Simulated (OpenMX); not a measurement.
Consider Cs.

Input file:

```
from ase.io import read
from ase.calculators.openmx import OpenMX
from ase.calculators.mixing import SumCalculator
from dftd3.ase import DFTD3

atoms = read('POSCAR')

def calculator():
    omx = OpenMX(
        label='Cs',
        command='openmx',
        nohup=True,
        xc='GGA-PBE',
        kpts=(7, 7, 7),
        system_currentdirectory='./',
        data_path='./DFT_DATA13',
        level_of_fileout=1,
        definition_of_atomic_species=[['Cs', 'Cs12.0-s3p2d2f1', 'Cs_PBE13']],
        atoms_speciesandcoordinates_unit='Ang',
        atoms_speciesandcoordinates=[['1', 'Cs', '0', '0', '0', 4.5, 4.5]],
        scf_spinpolarization='off',
        scf_electronictemperature=580.226,
        scf_energycutoff=300.0,
        scf_maxiter=100,
        scf_eigenvaluesolver='band',
        scf_mixing_type='rmm-diisk',
        scf_init_mixing_weight=0.05,
        scf_min_mixing_weight=0.001,
        scf_max_mixing_weight=0.3,
        scf_mixing_history=25,
        scf_mixing_startpulay=8,
        scf_criterion=1e-08,
        dos_fileout=True,
        dos_erange=(-25.0, 15.0),
        dos_kgrid=(9, 9, 9),
    )
    return SumCalculator([omx, DFTD3(method='pbe', damping='d3bj')])

atoms.calc = calculator()
print('forces_eV_A', atoms.get_forces().round(6).tolist())
print('energy_eV', round(atoms.get_potential_energy(), 6))
print('dispersion_eV', round(atoms.calc.mixer.calcs[1].get_potential_energy(atoms), 6))
```

Command:

```sh
python run.py > run.log
DosMain Cs.Dos.val Cs.Dos.vec < dos.in
DosMain Cs.Dos.val Cs.Dos.vec < pdos.in
```

Below, planes, directions and counts refer to the conventional cell (a = 5.39 Å, b = 5.39 Å, c = 5.43 Å, α = 107.60°, β = 110.15°, γ = 109.96°).

Space group P-1; a structure from a database of computed crystals, not necessarily the ambient phase; changed on purpose from its base cell (cell strained at random at fixed volume).

All numbers below come from OpenMX Kohn-Sham DFT of a periodic cell, PBE with D3(BJ), OpenMX 2013 PBE set (OpenMX 3.8.5).

Question: What will maps of the valence pseudo-density show?

Answer: Cs–Cs (5.39 Å): ρ is about 0.01 e/Å³ halfway.
Cs–Cs (5.43 Å): the density is about 0.01 e/Å³ at the midpoint.

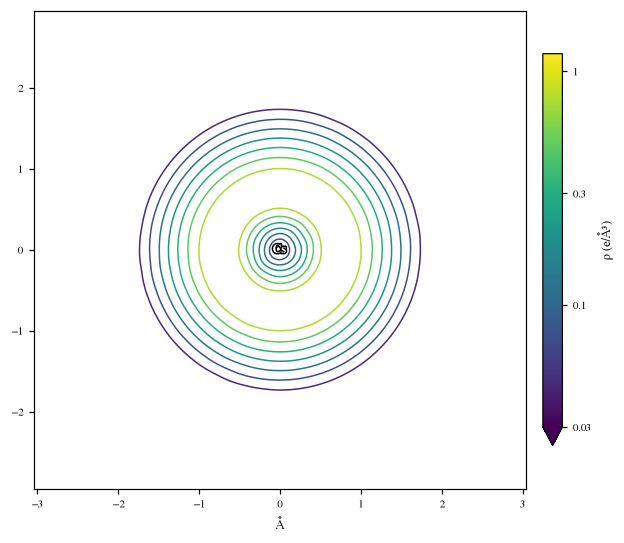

Computed valence pseudo-density on the (011̄) plane of the conventional cell. 

In a pseudopotential calculation such maps are meaningful between the atoms, not at the nuclei.

The OpenMX run behind this took 67 s of wall time on one thread of Arm Neoverse V1. The host was shared with other jobs, which can slow a run.
